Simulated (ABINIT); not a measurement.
BaF2 (Fm-3m): ε∞ against volume

The cell of BaF2 (Fm-3m) is scaled evenly and the response computed anew at each volume, on one mesh. The atoms keep their fractional positions.

Cell: a, b, c = 4.384, 4.384, 4.384 Å (primitive vectors), 3 atoms.

Method: ABINIT 10.8.3, LDA, independent particles, k-mesh 9×9×9, Lorentzian half width 0.04 eV.

Launch of the response step: `optic optic.abi`. The series took 4.6 min in all, its band step included, on 4 threads of Arm Neoverse V2 (shared host).

```tsv
V/V₀	V (Å³, primitive cell)	ε∞
0.94	56.01	?
0.97	57.80	2.5126
1.00	59.58	2.4837
1.03	61.37	2.4519
1.06	63.16	2.4272
```

For small changes the quantity should be close to linear in ln V.

Working, on the rows shown:

| x = ln(V/V₀) | y = ε∞ |
| --- | --- |
| -0.0304592 | 2.5126 |
| 0 | 2.4837 |
| 0.0295588 | 2.4519 |
| 0.0582689 | 2.4272 |

Means: x̄ = 0.014342, ȳ = 2.4688. Σ(x − x̄)(y − ȳ) = -0.004261, Σ(x − x̄)² = 0.004374. Slope = -0.004261 / 0.004374 = -0.9741; intercept = ȳ − slope · x̄ = 2.4828. The line misses the rows shown by at most 0.0021.

**Question.** What does the fit predict for the withheld row, and how well does it do?

**Answer.** At x = -0.061875 the line gives y = 2.5431. The run gave 2.5490, so the extrapolation is off by 0.0059, 5 % of the range in the table.

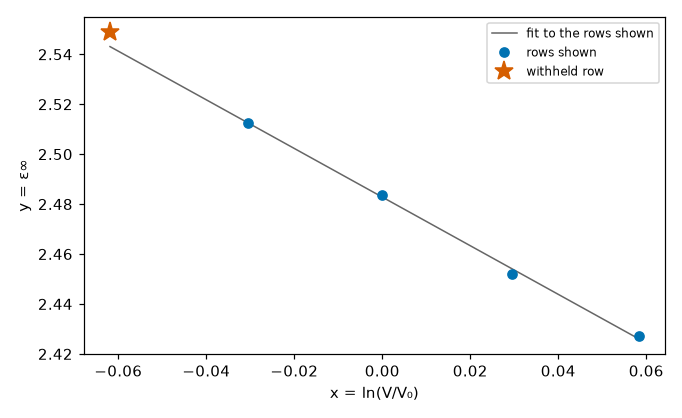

Between the rows on either side of x = 0 the slope is (2.4519 − 2.5126) / (0.029559 − (-0.030459)) = -1.011. So d ln ε∞/d ln V = -0.41 at V₀: ε∞ rises under slight compression. Fixed polarisabilities with Lorentz local fields (Clausius-Mossotti) would give −(ε − 1)(ε + 2)/3ε = -0.89, so the polarisability itself falls as the cell is compressed. The slopes between neighbouring rows jump (-1.2, -0.95, -1.1, -0.86), which marks a change of the band edge or numerical noise, so this slope is rough. Excitons are left out and so are local fields; LDA gaps are as a rule too small. The values come from a sum over the points of one k-mesh and carry its error, which grows as the direct gap shrinks. Spin-orbit coupling is left out.

[Logs are printed without paths, hosts, clocks, repeated set-up lines and the standing remarks that a program may print on its own settings, such as how far it seeks lower states.]
